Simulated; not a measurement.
System: MoSeS (model structure).

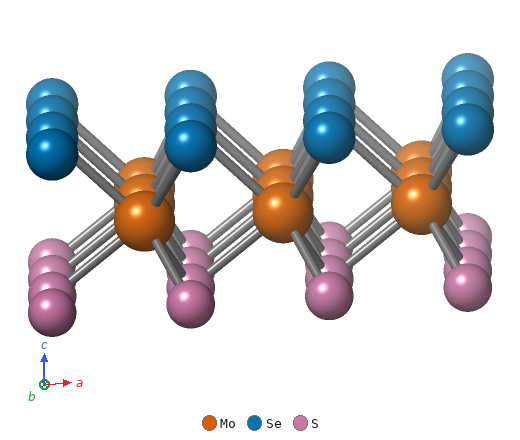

The structure (molybdenum orange, selenium blue, sulfur pink). Bonds to atoms that aren't drawn are left out. 3×3×1 cells are drawn. Some periodic images of atoms are drawn too.

The cell holds 3 atoms: 1 Mo, 1 Se and 1 S. Cell: a = 3.251 Å, b = 3.251 Å, c = 30.191 Å, α = 90.0°, β = 90.0°, γ = 60.0°. The S of the upper face replaced by Se in a single layer of MoS2. Vacuum lies along c.

```
Mo Se S
1.0
     3.25122    0.00000    0.00000
     1.62561    2.81564    0.00000
     0.00000    0.00000   30.19085
Mo Se S
1 1 1
Direct
  0.66667 0.66667 0.31410
  0.00000 0.00000 0.37054
  0.00000 0.00000 0.26349
```

Computed with an electronic-structure code: DFT, PBE, plane-wave PAW, default files, with spin-orbit coupling, independent-particle optical response without local fields. Settings: response mesh 18×18×1, line width 0.15 eV, cutoff 420 eV, fixed occupations, spin orbit on, geometry relaxed. Values taken over the cell's volume include its vacuum. Excitons and phonon-assisted transitions are missing, and so are local fields; PBE gaps are as a rule too small, which pulls the onset down and the polarisability up.

Q: Give the absorbance of the free sheet against photon energy at this level of theory.

Light drives vertical transitions, so the absorption sets in only above the least direct gap, 1.47 eV, apart from the broadening. Distinct peaks of the absorbance of the free sheet, E ∥ x or y stand at 2.90, 4.85, 6.00 and 10.15 eV; the one at 2.9 eV is strongest. It passes 3 % of its top at 1.45 eV.

Absorbance of the free sheet, E ∥ x or y against photon energy; read off at these points:

```
photon energy (eV)  absorbance of the free sheet, E ∥ x or y (%)
               1.0                                             0
               2.0                                          5.15
               3.0                                          21.2
               3.6                                          17.2
               4.0                                          16.6
               4.8                                          16.4
               5.0                                          15.4
               6.0                                          15.2
               7.0                                          7.87
               8.0                                          5.00
               9.0                                          8.37
              10.0                                          15.9
              10.2                                          16.5
              11.0                                          14.2
              12.0                                          10.5
              13.0                                          10.7
              14.0                                          8.68
              15.0                                          7.96
              16.0                                          5.35
              17.0                                          4.14
              18.0                                          2.79
              19.0                                          2.46
              20.0                                          1.99
```

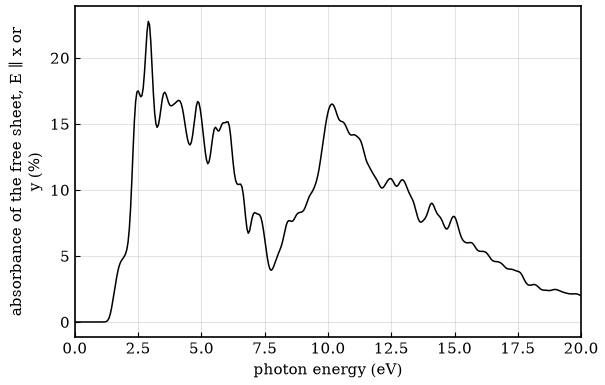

Absorbance of the free sheet, E ∥ x or y against photon energy.

Run time: 10 min on 4 threads of Arm Neoverse V2, shared host (SCF and optical response, PBE, spin-orbit, MoSeS, 3 atoms, k-mesh 9×9×1, cutoff 420 eV, dense mesh 18×18×1).

[Logs are printed without paths, hosts, clocks, repeated set-up lines and the standing remarks that a program may print on its own settings, such as how far it seeks lower states.]

[Hosts, paths, dates, database ids (printed as entryN), source tags and the programs' standing remarks are cut or masked in the printed files.]
